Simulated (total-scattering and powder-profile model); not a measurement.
# Distances between atoms in MgSe: the function G(r)

MgSe (space group Fm3̄m, No. 225), with a = 5.451 Å. The reduced pair distribution function G(r) below was computed from this structure for X-rays, with data up to Q = 18 Å⁻¹.

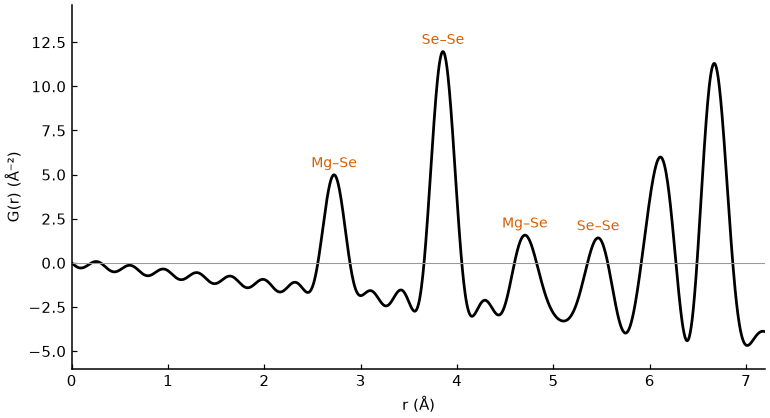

Mg–Se pairs make the first peak, at 2.72 Å. In the structure Mg has six Se neighbours at 2.73 Å. Next come Mg–Mg pairs at 3.85 Å and Se–Se pairs at 3.85 Å. With X-rays a pair counts by the product of its electrons: Se–Se weighs 8.0 times as much as Mg–Mg. Below the first distance there are no pairs, so G(r) falls along −4πρ₀r, here with ρ₀ = 0.049 atoms/Å³; the ripples on that line and between the peaks come from the cut at Q = 18 Å⁻¹.

```
 pair  distance (Å)  neighbours per first atom
Mg–Se          2.73                          6
Mg–Mg          3.85                         12
Se–Se          3.85                         12
Mg–Se          4.72                          8
Mg–Mg          5.45                          6
Se–Se          5.45                          6
```
